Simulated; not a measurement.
**GaAs+ (quartet): one geometry, many settings**

Aim: run GaAs+ (quartet) at one geometry under a spread of methods and options, and see what each costs and gives.

Method: the settings change from run to run; program: unnamed code, Gaussian basis.

18 further runs of the same task are left out: 2 for a known fault of the program, 10 that didn't finish, 6 set aside as unsound or not needed.

## (1) The system

The geometry is a PBE0/def2-TZVP stationary point (not a proven minimum). No spin-orbit coupling is included. The filled d shell of Ga, As may be among the frozen orbitals whatever the setting's name suggests; the logs give the count.

2 atoms, charge 1, spin multiplicity 4.

Atoms are counted from 1 here; the program's logs count them from 0.

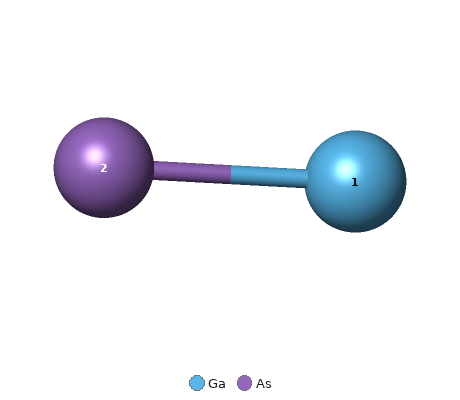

The structure; gallium blue, arsenic purple; atoms are numbered from 1 in the order of the file.

As a file:

```xyz
2

Ga    0.0000    0.0000    0.0000
As    0.0000    0.0000    2.7035
```

## (2) CCSD(T) on UHF/cc-pVDZ

Input file in.yaml:

```yaml
crystal:
  periodic: [false, false, false]
  atoms:
    - {symbol: Ga, position_ang: [0.000000, 0.000000, 0.000000]}
    - {symbol: As, position_ang: [0.000000, 0.000000, 2.703500]}
basis:
  gaussian: {orbitals: cc-pVDZ}
total_charge: 1
magnetization: {spin_polarized: true, initial_magnetization: 3}
correlation: {method: ccsd_t, electrons: valence}
output: {forces: true}
```

Command:

```
dft run in.yaml --threads 1 --pin off --events-out ev --progress --plain --max-ram 2393MiB
```

Log, shortened:

```text
Functional definition: HF
  name "HF"
  cite "Fock, Z. Phys. 61, 126 (1930) doi:10.1007/BF01340294"
  parent pbe
[...]
650 factors; integrals over basis functions are off by at most 8.0e-4 eV
[...]
mean field -113122.02618389 eV, -4157.1577853945 hartree, gradient 8.1e-6 eV, S^2 3.784194; 0 other end points of the search recorded, 0 dependent functions left out
18 core orbitals not correlated: weight in the atoms' cores, before any rotation towards them, 1.000 or more for the frozen orbitals, at most 0.000 for the correlated occupied ones
reference -113122.02618389 eV, -4157.1577853945 hartree; 15, 12 occupied and 21, 24 virtual orbitals, 650 factors
second order -3.16625394 eV of doubles, -0.00000000 eV of singles
cycle   1  -3.64627657 eV  change   -4.8e-1 eV  update   7.1e-2
[...]
cycle  13  -3.90646561 eV  change    1.4e-6 eV  update   9.2e-7
perturbative correction -0.11746288 eV, -0.0043166812 hartree
[...]
Total energy: -113126.05011237 eV, -4157.3056620388 hartree
Atom 0 at     0.000000     0.000000     0.000000 Å, force    -0.000000    -0.000000    -0.342896 eV/Å
Atom 1 at     0.000000     0.000000     2.703500 Å, force     0.000000     0.000000     0.342896 eV/Å
Dipole moment:    -0.000000     0.000000    -0.571784 e Å
```

Wall time 30 s (1 thread of Intel Xeon at 2.50GHz, shared host).

From the report: ⟨S²⟩ of the determinant 3.784 (pure quartet: 3.75); correlation -4.0239 eV; T1 0.010; largest double amplitude 0.08.

## (3) MRCISD+Q(relaxed)(3,7)/cc-pVDZ

Input file in.yaml:

```yaml
crystal:
  periodic: [false, false, false]
  atoms:
    - {symbol: Ga, position_ang: [0.000000, 0.000000, 0.000000]}
    - {symbol: As, position_ang: [0.000000, 0.000000, 2.703500]}
basis:
  gaussian: {orbitals: cc-pVDZ, point_charges: [{charge: -1.00, position_ang: [2.940, 0.812, -0.934]}]}
total_charge: 1
magnetization: {spin_polarized: false, initial_magnetization: 3}
correlation: {method: fic_mrcisd_q_relaxed, electrons: outside_noble_gas, active_space: {window: {electrons: 3, orbitals: 7}, states: [{multiplicity: 4, weights: [1, 1, 1, 0.5]}]}}
```

Same command.

Log, shortened:

```text
Functional definition: HF
  name "HF"
  cite "Fock, Z. Phys. 61, 126 (1930) doi:10.1007/BF01340294"
  parent pbe
[...]
1044 factors; integrals over basis functions are off by at most 1.6e-7 eV
[...]
mean field -113126.34565962 eV, -4157.3165231997 hartree, gradient 1.4e-6 eV, S^2 3.750000; 0 other end points of the search recorded, 0 dependent functions left out
reference -113126.34565962 eV, -4157.3165231997 hartree; 33, 30 occupied and 21, 24 virtual orbitals, 1044 factors
state -113126.10879540 eV, -4157.3078186005 hartree
state -113122.39093335 eV, -4157.1711896902 hartree
state -113121.71612988 eV, -4157.1463911199 hartree
state -113121.31222104 eV, -4157.1315477438 hartree
contracted CI cycle   1: correlation 0.00000000 eV, 0.0000000000 hartree, residual 1.06e1 eV
contracted CI cycle   2: correlation -2.97176713 eV, -0.1092104276 hartree, residual 2.30e0 eV
[...]
contracted CI cycle   6: correlation -3.22863267 eV, -0.1186500622 hartree, residual 8.16e-2 eV
contracted CI cycle   7: correlation -3.22886594 eV, -0.1186586345 hartree, residual 3.63e-2 eV
contracted CI cycle   8: correlation -3.22890786 eV, -0.1186601753 hartree, residual 1.47e-2 eV
contracted CI cycle   9: correlation -3.22891640 eV, -0.1186604892 hartree, residual 6.43e-3 eV
contracted CI cycle  10: correlation -3.22891830 eV, -0.1186605588 hartree, residual 3.37e-3 eV
contracted CI cycle  11: correlation -3.22891877 eV, -0.1186605762 hartree, residual 1.55e-3 eV
contracted CI cycle  12: correlation -3.22891886 eV, -0.1186605796 hartree, residual 7.22e-4 eV
contracted CI cycle  13: correlation -3.22891889 eV, -0.1186605805 hartree, residual 3.68e-4 eV
contracted CI cycle  14: correlation -3.22891889 eV, -0.1186605807 hartree, residual 2.01e-4 eV
state -113121.31222104 eV, -4157.1315477438 hartree; corrected -113125.03278197 eV, -4157.2682758363 hartree
Total energy: -113126.74804492 eV, -4157.3313105869 hartree
```

Run time: 39 s. Hardware: 1 thread of Intel Xeon at 2.50GHz, shared host; peak memory 0.25 GiB.

From the report: 35 determinants; active occupations (of the averaged states) 1.00, 0.86, 0.43, 0.42, 0.29, 0.01, 0.00.

## (4) CCSDT on ROHF/def2-SVP

Input file in.yaml:

```yaml
crystal:
  periodic: [false, false, false]
  atoms:
    - {symbol: Ga, position_ang: [0.000000, 0.000000, 0.000000]}
    - {symbol: As, position_ang: [0.000000, 0.000000, 2.703500]}
basis:
  gaussian: {orbitals: def2-SVP}
total_charge: 1
magnetization: {spin_polarized: false, initial_magnetization: 3}
correlation: {method: ccsdt, electrons: outside_noble_gas}
scf: {omitted_lower_state_checks: [cluster_reference]}
output: {forces: true}
```

The command is unchanged.

Log, shortened:

```text
Functional definition: HF
  name "HF"
  cite "Fock, Z. Phys. 61, 126 (1930) doi:10.1007/BF01340294"
  parent pbe
[...]
958 factors; integrals over basis functions are off by at most 1.4e-7 eV
[...]
mean field -113109.17191141 eV, -4156.6853995941 hartree, gradient 8.6e-6 eV, S^2 3.750000; 0 other end points of the search recorded, 0 dependent functions left out
28 core orbitals not correlated: weight in the atoms' cores, before any rotation towards them, 0.999 or more for the frozen orbitals, at most 0.001 for the correlated occupied ones
reference -113109.17191141 eV, -4156.6853995941 hartree; 5, 2 occupied and 31, 34 virtual orbitals, 958 factors
second order -2.45844654 eV of doubles, -0.03462337 eV of singles
cycle   1  -2.99887904 eV  change   -5.0e-1 eV  update   7.2e-2
[...]
cycle  16  -3.30704821 eV  change   -2.7e-9 eV  update   3.3e-7
[...]
Total energy: -113112.47895962 eV, -4156.8069313740 hartree
Atom 0 at     0.000000     0.000000     0.000000 Å, force    -0.000000     0.000000    -0.381422 eV/Å
Atom 1 at     0.000000     0.000000     2.703500 Å, force     0.000000    -0.000000     0.381422 eV/Å
Dipole moment:    -0.000000     0.000000    -0.568385 e Å
Checks for a lower state left out: cluster_reference
```

Run time: 83 s. Hardware: 1 thread of Intel Xeon at 2.50GHz, shared host; peak memory 0.44 GiB.

From the report: correlation -3.3070 eV; T1 0.029; largest double amplitude 0.10.

## (5) MP2 on ROHF/cc-pVDZ

Input file in.yaml:

```yaml
crystal:
  periodic: [false, false, false]
  atoms:
    - {symbol: Ga, position_ang: [0.000000, 0.000000, 0.000000]}
    - {symbol: As, position_ang: [0.000000, 0.000000, 2.703500]}
basis:
  gaussian: {orbitals: cc-pVDZ}
total_charge: 1
magnetization: {spin_polarized: false, initial_magnetization: 3}
correlation: {method: mp2, electrons: valence}
```

Same command.

Log:

```text
Functional definition: HF
  name "HF"
  cite "Fock, Z. Phys. 61, 126 (1930) doi:10.1007/BF01340294"
  parent pbe
  exchange = exact_x
  correlation = 0
650 factors; integrals over basis functions are off by at most 8.0e-4 eV
mean field evaluation 1: about -113121.1904 eV, gradient 7.9e0 eV
mean field evaluation 2: about -113121.1927 eV, gradient 7.9e0 eV
mean field evaluation 4: about -113121.8642 eV, gradient 1.0e0 eV
mean field evaluation 8: about -113121.9028 eV, gradient 7.4e-3 eV
mean field -113121.90280628 eV, -4157.1532513510 hartree, gradient 2.0e-6 eV, S^2 3.750000; 0 other end points of the search recorded, 0 dependent functions left out
mean field evaluation 16: about -113121.0584 eV, gradient 8.4e0 eV
18 core orbitals not correlated: weight in the atoms' cores, before any rotation towards them, 1.000 or more for the frozen orbitals, at most 0.000 for the correlated occupied ones
reference -113121.90280628 eV, -4157.1532513510 hartree; 15, 12 occupied and 21, 24 virtual orbitals, 650 factors
second order -3.24061868 eV of doubles, -0.04932028 eV of singles
Total energy: -113125.19274524 eV, -4157.2741543779 hartree
```

Run time: 6 s. Hardware: 1 thread of Intel Xeon at 2.50GHz, shared host.

## (6) CASCI(9,6)/STO-3G

Input file in.yaml:

```yaml
crystal:
  periodic: [false, false, false]
  atoms:
    - {symbol: Ga, position_ang: [0.000000, 0.000000, 0.000000]}
    - {symbol: As, position_ang: [0.000000, 0.000000, 2.703500]}
basis:
  gaussian: {orbitals: STO-3G}
total_charge: 1
magnetization: {spin_polarized: false, initial_magnetization: 3}
correlation: {active_space: {window: {electrons: 9, orbitals: 6}, fixed_orbitals: true}}
output: {forces: true}
```

Same command.

Log, shortened:

```text
Functional definition: HF
  name "HF"
  cite "Fock, Z. Phys. 61, 126 (1930) doi:10.1007/BF01340294"
  parent pbe
[...]
343 factors; integrals over basis functions are off by at most 3.0e-5 eV
[...]
mean field -111840.06782151 eV, -4110.0466845197 hartree, gradient 1.2e-6 eV, S^2 3.750000; 24 other end points of the search recorded, 0 dependent functions left out
reference -111840.06782151 eV, -4110.0466845197 hartree; 33, 30 occupied and 3, 6 virtual orbitals, 343 factors
state -111840.06782151 eV, -4110.0466845197 hartree
[...]
Total energy: -111840.06782151 eV, -4110.0466845197 hartree
Atom 0 at     0.000000     0.000000     0.000000 Å, force    -0.000000     0.000000     1.637248 eV/Å
Atom 1 at     0.000000     0.000000     2.703500 Å, force     0.000000    -0.000000    -1.637248 eV/Å
Dipole moment:    -0.000000    -0.000000    -0.244853 e Å
```

Wall time 46 s (1 thread of Intel Xeon at 2.50GHz, shared host).

From the report: 4 determinants; active occupations 2.00, 2.00, 2.00, 1.00, 1.00, 1.00. With so small a space the active step adds no correlation: the energy is the mean field's.

## (7) CCSDT(Q) on ROHF/cc-pVDZ

Input file in.yaml:

```yaml
crystal:
  periodic: [false, false, false]
  atoms:
    - {symbol: Ga, position_ang: [0.000000, 0.000000, 0.000000]}
    - {symbol: As, position_ang: [0.000000, 0.000000, 2.703500]}
basis:
  gaussian: {orbitals: cc-pVDZ}
total_charge: 1
magnetization: {spin_polarized: false, initial_magnetization: 3}
correlation: {method: ccsdt_q, electrons: outside_noble_gas, diis_vectors: 12}
output: {forces: true}
```

The command is unchanged.

Log, shortened:

```text
Functional definition: HF
  name "HF"
  cite "Fock, Z. Phys. 61, 126 (1930) doi:10.1007/BF01340294"
  parent pbe
[...]
1044 factors; integrals over basis functions are off by at most 1.6e-7 eV
[...]
mean field -113121.90284658 eV, -4157.1532528321 hartree, gradient 2.4e-6 eV, S^2 3.750000; 0 other end points of the search recorded, 0 dependent functions left out
28 core orbitals not correlated: weight in the atoms' cores, before any rotation towards them, 0.999 or more for the frozen orbitals, at most 0.001 for the correlated occupied ones
reference -113121.90284658 eV, -4157.1532528321 hartree; 5, 2 occupied and 21, 24 virtual orbitals, 1044 factors
second order -2.39320924 eV of doubles, -0.03409233 eV of singles
cycle   1  -2.94139408 eV  change   -5.1e-1 eV  update   7.3e-2
[...]
cycle  15  -3.24324303 eV  change   -6.4e-7 eV  update   6.5e-7
perturbative correction -0.00394623 eV, -0.0001450212 hartree
[...]
Total energy: -113125.15003584 eV, -4157.2725848364 hartree
Atom 0 at     0.000000     0.000000     0.000000 Å, force    -0.000000     0.000000    -0.406864 eV/Å
Atom 1 at     0.000000     0.000000     2.703500 Å, force     0.000000    -0.000000     0.406864 eV/Å
Dipole moment:     0.000000    -0.000000    -0.569044 e Å
```

Run time: 67 s. Hardware: 1 thread of Intel Xeon at 2.50GHz, shared host; peak memory 0.34 GiB.

From the report: correlation -3.2472 eV; T1 0.029; largest double amplitude 0.09.

## (8) All runs side by side

Where basis and cores are those of an earlier FCI/cc-pVDZ run (-113125.1506 eV), and the state is the same kind, the miss against it is given.

| level | correlated | functions | energy (eV) | from FCI (meV) | time |
| --- | --- | --- | --- | --- | --- |
| CCSD(T) on UHF/cc-pVDZ | valence | 54 | -113126.0501 |  | 30 s |
| MRCISD+Q(relaxed)(3,7)/cc-pVDZ (mean of several states, beside a point charge) | outside noble gas | 54 | -113126.7480 |  | 39 s |
| CCSDT on ROHF/def2-SVP | outside noble gas | 64 | -113112.4790 |  | 83 s |
| MP2 on ROHF/cc-pVDZ | valence | 54 | -113125.1927 |  | 6 s |
| CASCI(9,6)/STO-3G |  | 36 | -111840.0678 |  | 46 s |
| CCSDT(Q) on ROHF/cc-pVDZ | outside noble gas | 54 | -113125.1500 | 0.6 | 67 s |

## (9) What came out

| quantity | value |
| --- | --- |
| runs | 6 |
| quickest | MP2 on ROHF/cc-pVDZ, 6 s |
| slowest | CCSDT on ROHF/def2-SVP, 83 s |

In words: Total energies in different bases, with other cores or another treatment of relativity can't be set against each other. CCSDT on ROHF/def2-SVP took 14 times as long as MP2 on ROHF/cc-pVDZ; the jobs differ in more than the method.
